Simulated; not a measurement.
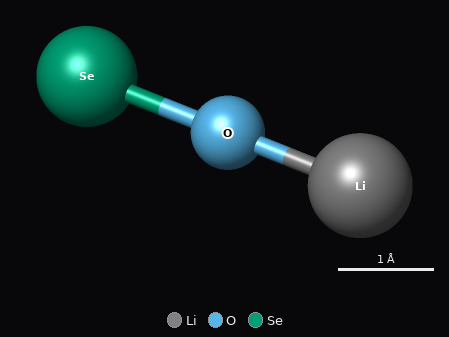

The structure (ball-and-stick view, seen at an oblique angle). Sticks mark near contacts.

## Single-point calculation of LiSeO

LiSeO, multiplicity 2, computed with UKS B3LYP-D4/def2-TZVPP.

The geometry is a minimum found at another level. The geometry comes from this level: PBE0-D4/def2-TZVP.

**Input**
```yaml
crystal:
  periodic: [false, false, false]
  atoms:
    - {symbol: Li, position_ang: [0.687078, -1.486681, 0.218740]}
    - {symbol: O, position_ang: [0.014281, -0.032138, 0.004410]}
    - {symbol: Se, position_ang: [-0.701359, 1.518820, -0.223161]}
basis:
  gaussian: {orbitals: def2-TZVPP}
magnetization: {spin_polarized: true, initial_magnetization: 1}
hamiltonian: {xc: {name: B3LYP}, dispersion: d4}
```

Hardware: 2 CPU threads, shared host.

**Log**
```
Functional definition: B3LYP
  name "B3LYP"
  cite "Stephens, Devlin, Chabalowski & Frisch, J. Phys. Chem. 98, 11623 (1994) doi:10.1021/j100096a001"
  cite "Becke, Phys. Rev. A 38, 3098 (1988) doi:10.1103/PhysRevA.38.3098"
  cite "Lee, Yang & Parr, Phys. Rev. B 37, 785 (1988) doi:10.1103/PhysRevB.37.785"
  cite "Vosko, Wilk & Nusair, Can. J. Phys. 58, 1200 (1980) doi:10.1139/p80-159"
  parameter a0 = 0.2
  parameter ax = 0.72
  parameter ac = 0.81
  exchange = (1 - a0 - ax)*slater_x + ax*b88_x + a0*exact_x
  correlation = (1 - ac)*vwn_rpa_c + ac*lyp_c
705 factors; their error is unknown
mean field evaluation 1: about -67594.4530 eV, gradient 5.0e1 eV
mean field evaluation 2: about -67481.7133 eV, gradient 1.3e2 eV
mean field evaluation 4: about -67602.8783 eV, gradient 5.7e0 eV
mean field evaluation 8: about -67602.9993 eV, gradient 1.0e-1 eV
mean field evaluation 16: about -67603.3352 eV, gradient 8.4e-4 eV
mean field evaluation 32: about -67603.3352 eV, gradient 2.8e-6 eV
mean field -67603.33524463 eV, -2484.3767470536 hartree, gradient 4.2e-6 eV, S^2 0.753645; 3 other end points of the search recorded, 0 dependent functions left out
reference -67603.33544982 eV, -2484.3767545942 hartree; 23, 22 occupied and 75, 76 virtual orbitals, 705 factors
Total energy: -67603.40663212 eV, -2484.3793704957 hartree
```

**Summary**

- outcome: converged
- total energy: −67603.4066 eV
- mean-field energy: −67603.3354 eV
- dispersion energy: −0.0712 eV
- ⟨S²⟩: 0.754
- SCF solution under orbital rotations: stable
- wall time: 7 s (CPU time 13 s)
- peak memory: 0.31 GiB
